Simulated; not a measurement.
# GaN (F-43m): phonons and vibrational spectra, part 3 of 3

Task: relax GaN (F-43m), then find its harmonic phonons.

DFT LDA, scalar-relativistic, plane waves, PAW; PAW set soft_1.

So far. Step 3 (Relaxing to small forces for the phonons): The forces vanish by symmetry and the pressure is -0.001 GPa, within the tolerances set. The cell now holds 11.05 Å³/atom. Step 4 (Zone-centre response): Before it was imposed, the acoustic sum rule was missed by 3.9e-4 eV/Å² and the charge sum rule by 5.3e-4 e. Small misses are needed for a sound result but don't prove that mesh and cutoff are converged. The lowest optical mode is real, 553 cm⁻¹. The relaxed cell has a = 4.455 Å (conventional setting).

## Step 5: The dispersion (continued)

The phonon density of states has structure finer than the step of the table below, so its rows give means over 50 cm⁻¹, whole bins alone (the curve runs from 5 to 735 cm⁻¹). Peaks (cm⁻¹: height): 185.0: 0.0233, 305.0: 0.0258, 605.0: 0.0289, 695.0: 0.0420.

Tetrahedra on a 24×24×24 mesh, mean over bins of 10 cm-1. Interpolated from a 4×4×4 q mesh. Phonon density of states against wavenumber; means over each step:

| wavenumber (cm⁻¹) | phonon density of states (1/cm⁻¹/cell) |
| --- | --- |
| 50 | 7.6e-4 |
| 100 | 0.00370 |
| 150 | 0.0151 |
| 200 | 0.0181 |
| 250 | 0.00694 |
| 300 | 0.0135 |
| 350 | 0.00195 |
| 400 | 0 |
| 450 | 0 |
| 500 | 0 |
| 550 | 0.00507 |
| 600 | 0.0270 |
| 650 | 0.00793 |
| 700 | 0.0196 |

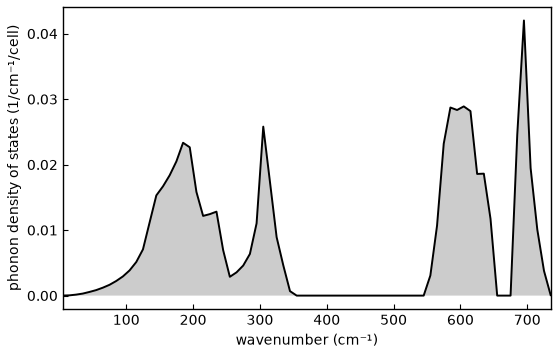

Phonon density of states, plotted against wavenumber.

The partial phonon density of states has structure finer than the step of the table below, so its rows give means over 50 cm⁻¹, whole bins alone (the curve runs from -10 to 762 cm⁻¹). Peaks (cm⁻¹: height): Ga 189.2: 0.0220, 305.8: 0.0222, 582.8: 0.00302; N 607.1: 0.0265, 694.5: 0.0372.

Phonopy on the run's constants, 21x21x21 mesh, Gaussian sigma 5.5 cm-1. Interpolated from a 4×4×4 q mesh. The partial phonon density of states by wavenumber; means over each step; values in 1/cm⁻¹/cell:

| wavenumber (cm⁻¹) | Ga | N |
| --- | --- | --- |
| 50 | 6.6e-4 | 1.2e-4 |
| 100 | 0.00325 | 5.1e-4 |
| 150 | 0.0134 | 0.00155 |
| 200 | 0.0167 | 0.00130 |
| 250 | 0.00656 | 4.6e-4 |
| 300 | 0.0129 | 3.5e-4 |
| 350 | 0.00207 | 2.0e-5 |
| 400 | 0 | 0 |
| 450 | 0 | 0 |
| 500 | 0 | 0 |
| 550 | 7.0e-4 | 0.00454 |
| 600 | 0.00235 | 0.0244 |
| 650 | 2.8e-4 | 0.00790 |
| 700 | 9.2e-4 | 0.0185 |

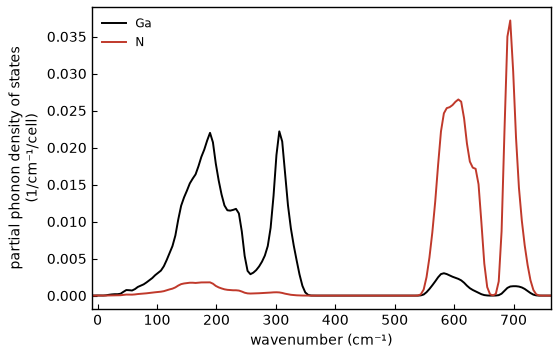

Partial phonon density of states, plotted against wavenumber.

Second derivatives of the energy by pair, one row for each kind of neighbour of each atom listed. Each entry sums the pair over the periodic images of the supercell that the q mesh stands for, and in a polar crystal it holds the long-range dipole part too. Force constants by pair, by row:

| atom | neighbour | distance (Å) | third of the trace (eV/Å²) | along the pair's line (eV/Å²) |
| --- | --- | --- | --- | --- |
| Ga1 | itself | 0 | 19.14 | – |
| Ga1 | N | 1.929 | -3.869 | -8.467 |
| Ga1 | Ga | 3.15 | -0.2564 | -2.26 |
| Ga1 | N | 3.694 | -0.0431 | 0.5109 |
| Ga1 | Ga | 4.455 | -0.0432 | -0.3734 |
| Ga1 | N | 4.855 | 0.1246 | 0.5454 |
| Ga1 | Ga | 5.456 | -0.0792 | -0.2994 |
| Ga1 | N | 5.787 | 0.0357 | 0.1478 |
| Ga1 | N | 5.787 | 0.0103 | 0.1302 |
| N2 | itself | 0 | 19.51 | – |
| N2 | Ga | 1.929 | -3.869 | -8.467 |
| N2 | N | 3.15 | -0.3511 | -1.631 |
| N2 | Ga | 3.694 | -0.0431 | 0.5109 |
| N2 | N | 4.455 | 0.0189 | -0.1818 |
| N2 | Ga | 4.855 | 0.1246 | 0.5454 |
| N2 | N | 5.456 | -0.0389 | -0.2051 |
| N2 | Ga | 5.787 | 0.0357 | 0.1478 |
| N2 | Ga | 5.787 | 0.0103 | 0.1302 |

Harmonic thermodynamic functions per atom, from the density of states. Interpolated from a 4×4×4 q mesh. Thermodynamic functions, by row:

| T (K) | F_vib (meV/atom) | S (J/mol-atom/K) | C_V (J/mol-atom/K) |
| --- | --- | --- | --- |
| 0 | 78.74 | 0 | 0 |
| 50 | 78.67 | 0.597 | 1.816 |
| 100 | 77.71 | 3.305 | 6.386 |
| 200 | 70.88 | 9.889 | 13.01 |
| 300 | 57.36 | 16.08 | 17.46 |
| 400 | 37.82 | 21.49 | 20.05 |
| 500 | 13.08 | 26.14 | 21.57 |
| 600 | -16.15 | 30.16 | 22.49 |
| 700 | -49.27 | 33.68 | 23.09 |
| 800 | -85.82 | 36.79 | 23.5 |
| 900 | -125.4 | 39.58 | 23.79 |
| 1000 | -167.8 | 42.09 | 24 |

Harmonic mean-square displacement, third of the trace. Interpolated from a 4×4×4 q mesh. Mean square displacements, by row:

| T (K) | Ga1 U_eq (Å²) | N2 U_eq (Å²) |
| --- | --- | --- |
| 0 | 0.00121 | 0.00232 |
| 100 | 0.00155 | 0.00256 |
| 300 | 0.00336 | 0.00384 |
| 600 | 0.00645 | 0.00645 |

Symmetry leaves 8 wavevectors to solve. The lowest mode among them, the acoustic zeros apart, lies at q = (0, 0, 0.25) and is real, 104 cm⁻¹.

## Step 6: Outcome

```
space group after relaxation (within 0.01 Å)            : F-43m
volume per atom                                         : 11.1 Å³
gap on the k-mesh                                       : 1.96 eV
highest optical mode at the zone centre (no LO-TO term) : 553 cm⁻¹
top of the zone-centre spectrum with the field          : 731 cm⁻¹
lowest optical zone-centre mode                         : 553 cm⁻¹
mean high-frequency dielectric constant                 : 5.76
mean static dielectric constant                         : 10.1
largest Born charge (third of the trace)                : 2.63 e
lowest mode on the q mesh (acoustic modes at Γ apart)   : 104 cm⁻¹
highest frequency on the path or at a solved wavevector : 731 cm⁻¹
zero-point energy per atom                              : 78.7 meV
heat capacity at 300 K                                  : 17.5 J/(mol atoms K)
vibrational entropy at 300 K                            : 16.1 J/(mol atoms K)
Debye temperature (second moment)                       : 886 K
imaginary modes on the 4×4×4 q mesh                     : none
```

In words: The structure is a minimum as far as tested: no mode is imaginary at the 8 irreducible wavevectors of the 4×4×4 mesh, and the softest away from the acoustic zeros lies at 104 cm⁻¹. Without the field, the optical modes at Γ form one degenerate level at 553 cm⁻¹. The highest mode in this list at Γ, 552.5 cm⁻¹, is mostly motion of N (83 % of the kinetic energy). With the macroscopic field of the longitudinal modes the top of the zone-centre spectrum lies at 731 cm⁻¹, against 553 cm⁻¹ without it. Lattice motion raises the mean dielectric constant from 5.758 to 10.09. The strongest infrared line is at 552 cm⁻¹. Averaged over orientations, the strongest Raman line at 532 nm and 300 K is at 552 cm⁻¹, among the modes without the field; their longitudinal partners can be Raman active too. The tensors are the static, non-resonant ones, while 532 nm light (2.33 eV) lies above the computed gap. On the path and the mesh, the widest gap between branches runs from 347 to 552 cm⁻¹. The program warns that the interpolation holds no quadrupole term, so branches close to Γ can be off in this crystal. The PAW files were made for PBE and serve the other functionals too. These are harmonic frequencies at zero temperature: anharmonic shifts, linewidths and thermal expansion are left out.

Measured cost of this study's runs, whether or not they are used above (LDA, GaN, 2 atoms, cutoff 420 eV), all on 4 threads of Intel Xeon Platinum 8488C (Sapphire Rapids), shared host:

| run | k-mesh | q-mesh | wall time |
| --- | --- | --- | --- |
| cell relaxation | 10×10×10 | – | 4.6 s |
| cell relaxation | 12×12×12 | – | 1.4 s |
| DFPT phonons and Raman tensors | 12×12×12 | – | 56 s |
| DFPT phonons | 12×12×12 | 4×4×4 | 1.9 min |

[Logs are printed without paths, hosts, clocks, repeated set-up lines and the standing remarks that a program may print on its own settings, such as how far it seeks lower states.]

[Hosts, paths, dates, database ids (printed as entryN), source tags and the programs' standing remarks are cut or masked in the printed files.]
